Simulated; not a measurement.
**Geometry relaxation, with input and output: EuAgAs (part 1 of 2)**

System: EuAgAs (P6₃/mmc, 6 atoms in the cell).
Method: DFT PBEsol, scalar-relativistic, plane waves, PAW, spin-polarised.

The structure derives from an entry of the Crystallography Open Database. Figures and captions count atoms from 1; the log counts them from 0 in places.

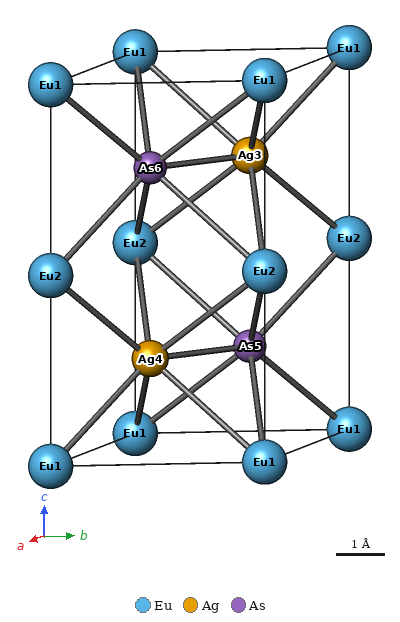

Figure 1. The structure as given in the input (ball-and-stick view of the cell of the calculation, seen slightly off an axis; atoms are numbered from 1 in the order of the input). An atom can appear more than once, as a periodic image. Near neighbours in the periodic cell (some may lie outside the picture): Eu has 6 Ag at 3.31 Å and 6 As at 3.31 Å; Ag has 3 As at 2.62 Å and 6 Eu at 3.31 Å; As has 3 Ag at 2.62 Å and 6 Eu at 3.31 Å.

The input
```yaml
crystal:
  lattice:
    - [4.53100356, 0.0, 0.0]
    - [-2.26550178, 3.92396418, 0.0]
    - [0.0, 0.0, 8.13393454]
  atoms:
    - { symbol: Eu, position: [0.0, 0.0, 0.0], spin: 7.5 }
    - { symbol: Eu, position: [0.0, 0.0, 0.5], spin: 7.5 }
    - { symbol: Ag, position: [0.3333333333, 0.6666666667, 0.75] }
    - { symbol: Ag, position: [0.6666666667, 0.3333333333, 0.25] }
    - { symbol: As, position: [0.3333333333, 0.6666666667, 0.25] }
    - { symbol: As, position: [0.6666666667, 0.3333333333, 0.75] }
basis:
  ecutwfc: 420
kpoints:
  mp_grid: { grid: [9, 9, 4] }
hamiltonian:
  xc: pbesol
scf:
  occupations: { method: gaussian, width: 0.05 }
  lower_state_search: "off"
output:
  forces: true
  stress: true
  eigenvalues: true
  populations: true
  hubbard: { sites: [{ species: Eu, l: f }] }
magnetization:
  spin_polarized: true
relax:
  adjacent_minimum: "off"
  f_tol: 0.005
  max_steps: 80
  cell: { stress_tol: 0.05 }
```

Run on 8 threads of Arm Neoverse V2, 24 GiB of memory available, shared host.

Run as:
```bash
dft run input.yaml --threads 8 --pin off --max-ram 14336MiB --backend cpu --events-out ev --progress --plain --runs-dir out
```

Log
```
Eu: projections on atomic orbitals take those of the free atom [Kr 4d10] 4f7 5s2 5p6 5d0 6s2, of charge +0.00 (hamiltonian.pseudopotentials.projection_atoms); the dataset's partial waves leave at most 1.0e-3 of an orbital's norm unspanned inside its sphere
Engine: dft, aarch64-unknown-linux-gnu
Pseudopotentials: kind: paw
Pseudopotential: Eu, paw, valence charge 17, recommended cutoff 420 eV (normal), Eu.paw
Pseudopotential: Ag, paw, valence charge 19, recommended cutoff 420 eV (normal), Ag.paw
Pseudopotential: As, paw, valence charge 15, recommended cutoff 420 eV (normal), As.paw
Functional definition: PBEsol
  exchange = pbesol_x
  correlation = pbesol_c
Crystal: 6 atoms, lattice volume = 144.617 Å³
Basis set: ecut = 420 eV, 2865 PW (Γ), exchange–correlation on 64×64×120 points (8 copies of the dense FFT grid, shifted against one another)
Bands: 71, of which v1, the nominal top of the filled ones, is band 51 counted from 1 (50 counted from 0)
Symmetry: 24 space group operations
Space group: P63/mmc (ITA 194), of the structure as read, at distance tolerance 5.2e-5 Å
Magnetic group: BNS 194.263 (UNI 1493), of the structure as read, at distance tolerance 5.2e-5 Å
k-points: 36 of 324
Non-local potential: Eu, projectors of the file, l = 0: 3, l = 1: 2, l = 2: 2, l = 3: 3
Non-local potential: Ag, projectors of the file, l = 0: 3, l = 1: 2, l = 2: 2, l = 3: 1
Non-local potential: As, projectors of the file, l = 0: 2, l = 1: 2, l = 2: 3, l = 3: 1
PAW form: soft (Blöchl's): semilocal exchange-correlation on the pseudo side does not see the compensation charge
PAW frozen core: Eu, regenerated for the run's functional, and the local potential with it (the file was generated under x = pbe(κ = 0.804, μ = 0.2195149727645171), c = pbe(β = 0.06672455060314922))
PAW frozen core: Ag, regenerated for the run's functional, and the local potential with it (the file was generated under x = pbe(κ = 0.804, μ = 0.2195149727645171), c = pbe(β = 0.06672455060314922))
PAW frozen core: As, regenerated for the run's functional, and the local potential with it (the file was generated under x = pbe(κ = 0.804, μ = 0.2195149727645171), c = pbe(β = 0.06672455060314922))
PAW one-centre angular grid: Eu, 590 points (default); XC on 64 Gauss nodes
PAW one-centre angular grid: Ag, 590 points (default); XC on 64 Gauss nodes
PAW one-centre angular grid: As, 590 points (default); XC on 64 Gauss nodes
Initial density: superposition of atomic densities (chi_scale 0.1, normalization cell)
Starting moments: Σ|m| = 15 μB on 2 of 6 sites
Initial wavefunctions: pseudopotential atomic-orbital guess
Functional: x = pbesol(κ = 0.804, μ = 0.12345679012345678), c = pbesol(β = 0.046)
SCF iter   1: F=—  HF=-42002.432204 eV  |F-HF|=—  |Δ(HF+E_count)|=         —  Δρ=2.35e-1 (↑2.35e-1 ↓1.72e-1)  dr2=1.67e1  dr2_m=5.31e1  M=14.134 μB ∫|m|=15.001 μB  β_m=1.00  ethr=3.10e-3  ⟨swp⟩=5.7  Hψ=16667  notcnv=0  defer=32
preconditioner: auto → Kerker (q_TF=auto, 2.574 Å⁻¹)  [metal: Δε(μ)=0.018 eV  Ē_g=9.242 eV  σ=0.050 eV  W_gap=0.20  n_scr=36 (ndim 8)  ℏωp=24.3 eV  f_vac=0.000  D(μ)=2.16/eV (n_scr^D=10)]
spin=Collinear: Kerker preconditioning applied to the charge; magnetization (m = ρ↑ − ρ↓) channel mixes plain (no charge-response kernel on spin).
SCF iter   2: F=—  HF=-41988.013606 eV  |F-HF|=—  |Δ(HF+E_count)|=    1.44e1  Δρ=4.30e-2 (↑4.30e-2 ↓2.45e-2)  dr2=2.91e0  dr2_m=1.15e0  M=14.008 μB ∫|m|=14.498 μB  β_m=1.00  ethr=3.10e-3  ⟨swp⟩=3.5  Hψ=12529  notcnv=0  defer=491
preconditioner: auto → Resta (q_TF=auto, 2.574 Å⁻¹)  ε∞=7.3  [insulator: Δε(μ)=0.130 eV  Ē_g=9.688 eV  σ=0.050 eV  W_gap=0.86  n_scr=36 (ndim 8)  ℏωp=24.3 eV  f_vac=0.000  D(μ)=0.33/eV (n_scr^D=0)  ε∞_Penn≈7.3]
spin=Collinear: Resta preconditioning applied to the charge; magnetization (m = ρ↑ − ρ↓) channel mixes plain (no charge-response kernel on spin).
SCF iter   3: F=—  HF=-41995.003250 eV  |F-HF|=—  |Δ(HF+E_count)|=    6.99e0  Δρ=8.75e-3 (↑8.75e-3 ↓8.17e-3)  dr2=4.27e-1  dr2_m=1.65e-2  M=13.994 μB ∫|m|=14.295 μB  β_m=1.00  ethr=2.85e-3  ⟨swp⟩=3.2  Hψ=10839  notcnv=0  defer=508
SCF iter   4: F=—  HF=-41999.215072 eV  |F-HF|=—  |Δ(HF+E_count)|=    4.21e0  Δρ=4.46e-3 (↑3.98e-3 ↓4.46e-3)  dr2=6.34e-2  dr2_m=6.93e-3  M=13.994 μB ∫|m|=14.275 μB  β_m=0.30  ethr=4.19e-4  ⟨swp⟩=3.3  Hψ=10416  notcnv=0  defer=501
SCF iter   5: F=—  HF=-42001.886971 eV  |F-HF|=—  |Δ(HF+E_count)|=    2.67e0  Δρ=5.40e-3 (↑5.40e-3 ↓4.25e-3)  dr2=1.07e-2  dr2_m=2.78e-2  M=13.994 μB ∫|m|=14.250 μB  β_m=0.30  ethr=6.22e-5  ⟨swp⟩=2.7  Hψ=10040  notcnv=0  defer=500
SCF iter   6: F=—  HF=-42003.115759 eV  |F-HF|=—  |Δ(HF+E_count)|=    1.23e0  Δρ=4.22e-3 (↑3.51e-3 ↓4.22e-3)  dr2=2.45e-3  dr2_m=1.90e-2  M=13.994 μB ∫|m|=14.250 μB  β_m=0.30  ethr=1.05e-5  ⟨swp⟩=2.7  Hψ=10924  notcnv=0  defer=501
SCF iter   7: F=—  HF=-42003.694252 eV  |F-HF|=—  |Δ(HF+E_count)|=   5.78e-1  Δρ=1.07e-2 (↑1.07e-2 ↓3.32e-3)  dr2=8.37e-2  dr2_m=6.22e-2  M=13.986 μB ∫|m|=14.208 μB  β_m=0.30  ethr=2.40e-6  ⟨swp⟩=3.2  Hψ=11378  notcnv=0  defer=502
SCF iter   8: F=—  HF=-42003.926259 eV  |F-HF|=—  |Δ(HF+E_count)|=   2.32e-1  Δρ=2.58e-3 (↑2.58e-3 ↓2.45e-3)  dr2=3.90e-4  dr2_m=8.34e-3  M=13.994 μB ∫|m|=14.245 μB  β_m=1.00  ethr=2.40e-6  ⟨swp⟩=2.7  Hψ=10884  notcnv=0  defer=490
SCF iter   9: F=—  HF=-42004.067502 eV  |F-HF|=—  |Δ(HF+E_count)|=   1.41e-1  Δρ=1.22e-3 (↑1.22e-3 ↓6.27e-4)  dr2=3.29e-3  dr2_m=2.89e-4  M=13.994 μB ∫|m|=14.260 μB  β_m=1.00  ethr=3.82e-7  ⟨swp⟩=3.0  Hψ=9789  notcnv=0  defer=490
SCF iter  10: F=—  HF=-42004.122729 eV  |F-HF|=—  |Δ(HF+E_count)|=   5.52e-2  Δρ=1.36e-3 (↑1.36e-3 ↓4.13e-4)  dr2=3.47e-3  dr2_m=4.09e-4  M=13.994 μB ∫|m|=14.258 μB  β_m=1.00  ethr=3.82e-7  ⟨swp⟩=2.3  Hψ=8590  notcnv=0  defer=490
SCF iter  11: F=—  HF=-42004.146843 eV  |F-HF|=—  |Δ(HF+E_count)|=   2.41e-2  Δρ=2.52e-4 (↑2.11e-4 ↓2.52e-4)  dr2=1.63e-4  dr2_m=3.21e-5  M=13.994 μB ∫|m|=14.252 μB  β_m=1.00  ethr=3.82e-7  ⟨swp⟩=2.6  Hψ=9084  notcnv=0  defer=490
SCF iter  12: F=—  HF=-42004.158183 eV  |F-HF|=—  |Δ(HF+E_count)|=   1.13e-2  Δρ=1.99e-4 (↑1.99e-4 ↓1.32e-4)  dr2=1.23e-4  dr2_m=7.86e-6  M=13.994 μB ∫|m|=14.253 μB  β_m=0.30  ethr=1.59e-7  ⟨swp⟩=2.2  Hψ=8247  notcnv=0  defer=491
Mixer restart at iter 12: flushing history
spin-set hold released at iteration 12 (site moments contracting): the magnetisation degrees of freedom join the quasi-Newton model from the next iteration; the mixer history was flushed
SCF iter  13: F=—  HF=-42004.163221 eV  |F-HF|=—  |Δ(HF+E_count)|=   5.04e-3  Δρ=1.53e-4 (↑1.53e-4 ↓1.50e-4)  dr2=6.24e-7  dr2_m=3.02e-5  M=13.994 μB ∫|m|=14.252 μB  β_m=0.58  ethr=1.20e-7  ⟨swp⟩=2.2  Hψ=8304  notcnv=0  defer=491
SCF iter  14: F=—  HF=-42004.168467 eV  |F-HF|=—  |Δ(HF+E_count)|=   5.25e-3  Δρ=8.58e-4 (↑8.58e-4 ↓1.17e-4)  dr2=1.19e-3  dr2_m=1.96e-4  M=13.994 μB ∫|m|=14.256 μB  β_m=0.44  ethr=6.12e-10  ⟨swp⟩=4.1  Hψ=14342  notcnv=0  defer=491
SCF iter  15: F=—  HF=-42004.168335 eV  |F-HF|=—  |Δ(HF+E_count)|=   1.32e-4  Δρ=3.04e-4 (↑3.04e-4 ↓8.82e-5)  dr2=6.25e-5  dr2_m=5.01e-5  M=13.994 μB ∫|m|=14.251 μB  β_m=0.67  ethr=6.12e-10  ⟨swp⟩=3.8  Hψ=12956  notcnv=0  defer=491
SCF iter  16: F=—  HF=-42004.168342 eV  |F-HF|=—  |Δ(HF+E_count)|=   7.62e-6  Δρ=2.03e-4 (↑2.03e-4 ↓2.64e-5)  dr2=4.27e-5  dr2_m=1.71e-5  M=13.994 μB ∫|m|=14.251 μB  β_m=0.84  ethr=6.12e-10  ⟨swp⟩=2.0  Hψ=7831  notcnv=0  defer=493
SCF iter  17: F=—  HF=-42004.168338 eV  |F-HF|=—  |Δ(HF+E_count)|=   4.83e-6  Δρ=2.37e-6 (↑2.31e-6 ↓2.37e-6)  dr2=9.97e-9  dr2_m=5.79e-9  M=13.994 μB ∫|m|=14.252 μB  β_m=0.87  ethr=6.12e-10  ⟨swp⟩=2.5  Hψ=7829  notcnv=0  defer=493
iter 18 did not close the SCF: its close was put off until two iterations running show no level that it waits for move by more than its bar (scf_convergence_deferred on its scf_iter line)
SCF iter  18: F=-42004.168338 eV  HF=-42004.168338 eV  |F-HF|=1.88e-8  |Δ(HF+E_count)|=   1.74e-8  Δρ=3.65e-6 (↑3.65e-6 ↓1.15e-6)  dr2=2.43e-8  dr2_m=3.04e-9  M=13.994 μB ∫|m|=14.252 μB  β_m=0.93  ethr=9.77e-12  ⟨swp⟩=10.1  Hψ=24685  notcnv=0
iter 19 did not close the SCF: its close was put off until two iterations running show no level that it waits for move by more than its bar (scf_convergence_deferred on its scf_iter line)
SCF iter  19: F=-42004.168338 eV  HF=-42004.168338 eV  |F-HF|=3.13e-9  |Δ(HF+E_count)|=   1.05e-9  Δρ=9.60e-7 (↑9.60e-7 ↓7.11e-7)  dr2=3.38e-9  dr2_m=9.88e-11  M=13.994 μB ∫|m|=14.252 μB  β_m=0.71  ethr=9.77e-12  ⟨swp⟩=2.5  Hψ=13308  notcnv=0
SCF iter  20: F=-42004.168338 eV  HF=-42004.168338 eV  |F-HF|=5.82e-11  |Δ(HF+E_count)|=  6.11e-10  Δρ=2.30e-7 (↑2.30e-7 ↓1.39e-7)  dr2=1.14e-10  dr2_m=2.24e-11  M=13.994 μB ∫|m|=14.252 μB  ethr=3.31e-12  ⟨swp⟩=1.5  Hψ=13050  notcnv=0
SCF 1 converged in 20 iterations: F = -42004.168338 eV  dr2 = 1.14e-10
  greatest PAW one-centre occupation: 1.001 electrons in one spin orbital (limit 2), on the Ag atom at site 3 (counted from 0), in its partial waves of l = 0
relax step   1: F+E_penalty+E_count = -42004.16833756 eV  Δ(F+E_penalty+E_count) = +0.000e0 eV  max|allowed force component| = 1.480e-16 eV/Å  Δτ_max = 0.0000 Å  P = -3.790 GPa  Ω = 144.617 Å³  (20 SCF iters, dr2 threshold 1.00e-7 eV, accepted)
Crystal: 6 atoms, lattice volume = 132.477 Å³
Basis set: ecut = 420 eV, 2601 PW (Γ), exchange–correlation on 64×64×120 points (8 copies of the dense FFT grid, shifted against one another)
Initial density: handed on by an earlier stage of this run
Starting moments: Σ|m| = 15 μB on 2 of 6 sites; this step starts from the density that it was given
Initial wavefunctions: those handed on with the density
iter 1 solved again at ethr=2.02e-4 eV; its pass at ethr=3.10e-3 eV (dr2=2.06e-1 eV) is discarded
SCF iter   1: F=—  HF=-42004.258633 eV  |F-HF|=—  |Δ(HF+E_count)|=         —  Δρ=1.16e-2 (↑1.16e-2 ↓1.14e-2)  dr2=2.10e-1  dr2_m=1.32e-1  M=14.010 μB ∫|m|=14.283 μB  β_m=0.30  ethr=2.02e-4  ⟨swp⟩=1.9  Hψ=21950  notcnv=0
preconditioner: auto → Kerker (q_TF=auto, 2.612 Å⁻¹)  [metal: Δε(μ)=0.019 eV  Ē_g=10.603 eV  σ=0.050 eV  W_gap=0.21  n_scr=36 (ndim 8)  ℏωp=25.4 eV  f_vac=0.000  D(μ)=1.07/eV (n_scr^D=2)]
spin=Collinear: Kerker preconditioning applied to the charge; magnetization (m = ρ↑ − ρ↓) channel mixes plain (no charge-response kernel on spin).
SCF iter   2: F=—  HF=-42004.265200 eV  |F-HF|=—  |Δ(HF+E_count)|=   6.57e-3  Δρ=8.07e-3 (↑7.72e-3 ↓8.07e-3)  dr2=7.35e-2  dr2_m=6.73e-2  M=14.004 μB ∫|m|=14.271 μB  β_m=0.57  ethr=2.02e-4  ⟨swp⟩=2.0  Hψ=6643  notcnv=0
SCF iter   3: F=—  HF=-42004.293135 eV  |F-HF|=—  |Δ(HF+E_count)|=   2.79e-2  Δρ=2.48e-3 (↑2.48e-3 ↓1.83e-3)  dr2=7.14e-3  dr2_m=4.93e-3  M=13.999 μB ∫|m|=14.256 μB  β_m=0.67  ethr=7.20e-5  ⟨swp⟩=2.1  Hψ=9656  notcnv=0
SCF iter   4: F=—  HF=-42004.297904 eV  |F-HF|=—  |Δ(HF+E_count)|=   4.77e-3  Δρ=5.39e-3 (↑5.39e-3 ↓3.82e-4)  dr2=3.32e-2  dr2_m=8.57e-3  M=13.992 μB ∫|m|=14.222 μB  β_m=0.67  ethr=7.00e-6  ⟨swp⟩=2.3  Hψ=8717  notcnv=0  defer=372
SCF iter   5: F=—  HF=-42004.293952 eV  |F-HF|=—  |Δ(HF+E_count)|=   3.95e-3  Δρ=2.39e-4 (↑2.32e-4 ↓2.39e-4)  dr2=3.99e-4  dr2_m=9.41e-6  M=13.998 μB ∫|m|=14.244 μB  β_m=0.83  ethr=7.00e-6  ⟨swp⟩=2.5  Hψ=8100  notcnv=0  defer=372
SCF iter   6: F=—  HF=-42004.293855 eV  |F-HF|=—  |Δ(HF+E_count)|=   9.66e-5  Δρ=1.60e-4 (↑1.60e-4 ↓6.00e-5)  dr2=6.53e-5  dr2_m=5.62e-6  M=13.998 μB ∫|m|=14.241 μB  β_m=0.92  ethr=3.91e-7  ⟨swp⟩=2.6  Hψ=7907  notcnv=0  defer=147
SCF iter   7: F=—  HF=-42004.293854 eV  |F-HF|=—  |Δ(HF+E_count)|=   1.17e-6  Δρ=1.25e-4 (↑1.25e-4 ↓2.42e-5)  dr2=2.98e-5  dr2_m=3.79e-6  M=13.998 μB ∫|m|=14.241 μB  β_m=0.81  ethr=6.40e-8  ⟨swp⟩=2.0  Hψ=6778  notcnv=0  defer=147
SCF iter   8: F=—  HF=-42004.293849 eV  |F-HF|=—  |Δ(HF+E_count)|=   5.07e-6  Δρ=1.77e-5 (↑1.77e-5 ↓8.97e-6)  dr2=3.58e-7  dr2_m=1.38e-7  M=13.997 μB ∫|m|=14.240 μB  β_m=0.73  ethr=5.88e-10  ⟨swp⟩=8.9  Hψ=27526  notcnv=0
SCF iter   9: F=—  HF=-42004.293849 eV  |F-HF|=—  |Δ(HF+E_count)|=   5.26e-8  Δρ=3.83e-5 (↑3.83e-5 ↓4.14e-6)  dr2=1.40e-6  dr2_m=4.79e-7  M=13.997 μB ∫|m|=14.240 μB  β_m=0.86  ethr=3.51e-10  ⟨swp⟩=5.0  Hψ=17391  notcnv=0
SCF iter  10: F=-42004.293849 eV  HF=-42004.293849 eV  |F-HF|=7.32e-8  |Δ(HF+E_count)|=   3.54e-8  Δρ=6.32e-6 (↑6.32e-6 ↓1.51e-6)  dr2=6.69e-8  dr2_m=1.05e-8  M=13.997 μB ∫|m|=14.240 μB  ethr=3.51e-10  ⟨swp⟩=2.8  Hψ=17742  notcnv=0
SCF 2 converged in 10 iterations: F = -42004.293849 eV  dr2 = 6.69e-8
[... from here on the iterations of each SCF are left out, up to the last one ...]
relax step   2: F+E_penalty+E_count = -42004.29384864 eV  Δ(F+E_penalty+E_count) = -1.255e-1 eV  max|allowed force component| = 2.008e-16 eV/Å  Δτ_max = 0.0000 Å  P = +1.104 GPa  Ω = 132.477 Å³  energy of the carried Pulay correction = +4.754e-3 eV  (10 SCF iters, dr2 threshold 6.00e-7 eV, accepted)
Crystal: 6 atoms, lattice volume = 134.447 Å³
Basis set: ecut = 420 eV, 2625 PW (Γ), exchange–correlation on 64×64×120 points (8 copies of the dense FFT grid, shifted against one another)
preconditioner: auto → Kerker (q_TF=auto, 2.606 Å⁻¹)  [metal: Δε(μ)=0.040 eV  Ē_g=10.661 eV  σ=0.050 eV  W_gap=0.42  n_scr=36 (ndim 8)  ℏωp=25.2 eV  f_vac=0.000  D(μ)=1.15/eV (n_scr^D=2)]
spin=Collinear: Kerker preconditioning applied to the charge; magnetization (m = ρ↑ − ρ↓) channel mixes plain (no charge-response kernel on spin).
SCF 3 converged in 8 iterations: F = -42004.301413 eV  dr2 = 1.26e-7
relax step   3: F+E_penalty+E_count = -42004.30141339 eV  Δ(F+E_penalty+E_count) = -7.565e-3 eV  max|allowed force component| = 1.110e-16 eV/Å  Δτ_max = 0.0000 Å  P = -0.075 GPa  Ω = 134.447 Å³  energy of the carried Pulay correction = +3.943e-3 eV  (8 SCF iters, dr2 threshold 6.00e-7 eV, accepted)
Crystal: 6 atoms, lattice volume = 134.150 Å³
Basis set: ecut = 420 eV, 2623 PW (Γ), exchange–correlation on 64×64×120 points (8 copies of the dense FFT grid, shifted against one another)
preconditioner: auto → Kerker (q_TF=auto, 2.607 Å⁻¹)  [metal: Δε(μ)=0.029 eV  Ē_g=10.644 eV  σ=0.050 eV  W_gap=0.32  n_scr=36 (ndim 8)  ℏωp=25.2 eV  f_vac=0.000  D(μ)=1.14/eV (n_scr^D=2)]
spin=Collinear: Kerker preconditioning applied to the charge; magnetization (m = ρ↑ − ρ↓) channel mixes plain (no charge-response kernel on spin).
SCF 4 converged in 6 iterations: F = -42004.301888 eV  dr2 = 6.13e-8
relax step   4: F+E_penalty+E_count = -42004.30188826 eV  Δ(F+E_penalty+E_count) = -4.749e-4 eV  max|allowed force component| = 1.110e-16 eV/Å  Δτ_max = 0.0000 Å  P = -0.011 GPa  Ω = 134.150 Å³  energy of the carried Pulay correction = +4.060e-3 eV  (6 SCF iters, dr2 threshold 1.16e-7 eV, accepted)
Basis set: ecut = 420 eV, 2623 PW (Γ), exchange–correlation on 60×60×108 points (8 copies of the dense FFT grid, shifted against one another)
Initial wavefunctions: pseudopotential atomic-orbital guess (no wavefunctions were taken with the density)
preconditioner: auto → Kerker (q_TF=auto, 2.607 Å⁻¹)  [metal: Δε(μ)=0.031 eV  Ē_g=10.646 eV  σ=0.050 eV  W_gap=0.34  n_scr=36 (ndim 8)  ℏωp=25.2 eV  f_vac=0.000  D(μ)=1.13/eV (n_scr^D=2)]
spin=Collinear: Kerker preconditioning applied to the charge; magnetization (m = ρ↑ − ρ↓) channel mixes plain (no charge-response kernel on spin).
SCF 5 converged in 9 iterations: F = -42004.297906 eV  dr2 = 5.70e-11
relax step   5: F+E_penalty+E_count = -42004.29790592 eV  Δ(F+E_penalty+E_count) = +3.982e-3 eV  max|allowed force component| = 1.484e-16 eV/Å  Δτ_max = 0.0000 Å  P = -0.016 GPa  Ω = 134.150 Å³  stress off target by 5.11e-2 GPa  SCF on the basis re-selected at this cell (its energy is not comparable with the rows above)  (9 SCF iters)
basis re-selected at this cell: Δ(F+E_penalty+E_count) = +3.982e-3 eV, ΔP = -0.005 GPa vs the last step (what re-selecting the basis moved, of the pressure what is left beyond the Pulay correction that the steps carried, after the strain that the cell walked since its last selection, with what the two solves' SCF thresholds leave and, on support functions, any second-order correction that the steps lacked; it is no measure of the basis error at this ecutwfc). The dense FFT grid was sized anew with the basis: this SCF ran on 30×30×54 points, the steps before it on 32×32×60, so part of this shift can come from that change (see relax.cell in the input reference). This SCF's stress stands 5.11e-2 GPa from its target on what of the cell is left free (relax.cell.stress_tol is 5.00e-2 GPa) and its largest allowed force component is 1.48e-16 eV/Å (relax.f_tol is 5.00e-3 eV/Å): not within both, so this SCF does not close the relaxation
Crystal: 6 atoms, lattice volume = 134.070 Å³
preconditioner: auto → Kerker (q_TF=auto, 2.607 Å⁻¹)  [metal: Δε(μ)=0.027 eV  Ē_g=10.646 eV  σ=0.050 eV  W_gap=0.29  n_scr=36 (ndim 8)  ℏωp=25.3 eV  f_vac=0.000  D(μ)=1.15/eV (n_scr^D=2)]
spin=Collinear: Kerker preconditioning applied to the charge; magnetization (m = ρ↑ − ρ↓) channel mixes plain (no charge-response kernel on spin).
SCF 6 converged in 6 iterations: F = -42004.297957 eV  dr2 = 4.24e-9
relax step   6: F+E_penalty+E_count = -42004.29795704 eV  Δ(F+E_penalty+E_count) = -5.112e-5 eV  max|allowed force component| = 1.118e-16 eV/Å  Δτ_max = 0.0000 Å  P = -0.001 GPa  Ω = 134.070 Å³  energy of the carried Pulay correction = +2.936e-5 eV  (6 SCF iters, dr2 threshold 6.52e-9 eV, accepted)
iter 1 solved again at ethr=6.57e-8 eV; its pass at ethr=3.10e-3 eV (dr2=6.70e-5 eV) is discarded
```

Cost: the PBEsol cell relaxation behind this (6 atoms in its input) needed 60 s of wall time on 8 threads of Arm Neoverse V2. The machine was shared, so the time is rough. The program was a development build.
